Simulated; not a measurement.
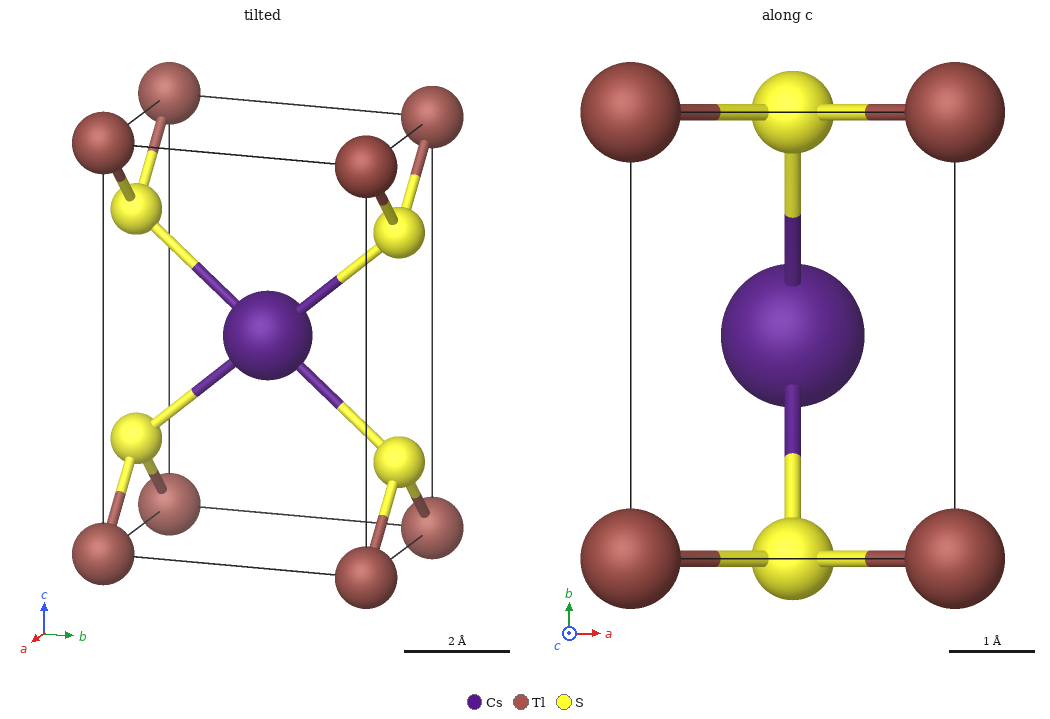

Drawn in the ball-and-stick manner and seen slightly off an axis and along the c axis. The frame is the conventional unit cell; atoms at its boundary are shown with their periodic copies. Cell: a = 3.85 Å, b = 5.31 Å, c = 8.12 Å, α = 90.00°, β = 90.00°, γ = 90.00°.

Starting structure: a structure type filled with these elements by a generator (whether the compound takes this form wasn't checked). Earlier steps of the study may have refined or changed the cell and positions. It was the input of a calculation with the program.

**What is this?**

It has the composition CsTlS$_{2}$. The lattice is primitive orthorhombic and the space group Pmmm (No. 47). Content of the cell: 1 Cs, 1 Tl, 2 S (Z = 1). Each Cs atom is coordinated by four S in a distorted square planar arrangement at about 3.5 Å. Each Tl is bonded to four S in a square planar arrangement at about 2.6 Å. S bonds to two Cs and two Tl in a distorted tetrahedral arrangement (about 3.5 Å to Cs, 2.6 Å to Tl). With all bonds counted the structure is a three-dimensional framework. Leaving out the bonds to Cs, what remains is TlS2 chains along [100].

Run with DFT PBE, scalar-relativistic, plane waves, PAW and these settings: plane-wave cutoff 420 eV, Brillouin-zone sampling on a 10×8×6 mesh, Gaussian smearing of 0.02 eV, no spin polarisation.

**Predict the gap.**

A semiconductor at this level, with a gap of 0.58 eV, indirect.

**What does a Bader analysis give?**

Cs +0.82 e; Tl +0.87 e; S -0.85 e.

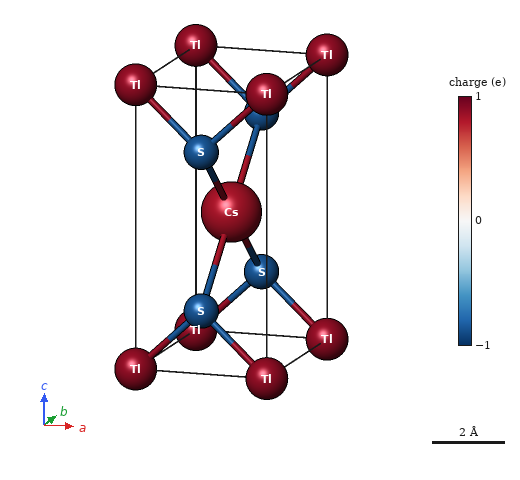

The atoms coloured by those charges. The run's cell of 4 atoms is drawn.

**Are forces and stress small enough to call this relaxed?**

Yes. All forces vanish to within 0.01 eV/Å. The pressure is 0.0 GPa, close to zero.

The PBE single point behind this (4 atoms in its input) took 2 min on one thread of Arm Neoverse V1, with a peak memory of 0.96 GiB. Command: `dft run input.yaml --threads 1 --pin off --max-ram 2048MiB --backend cpu --events-out ev --progress --plain --runs-dir out`. The host was shared with other jobs. The program was a development build.
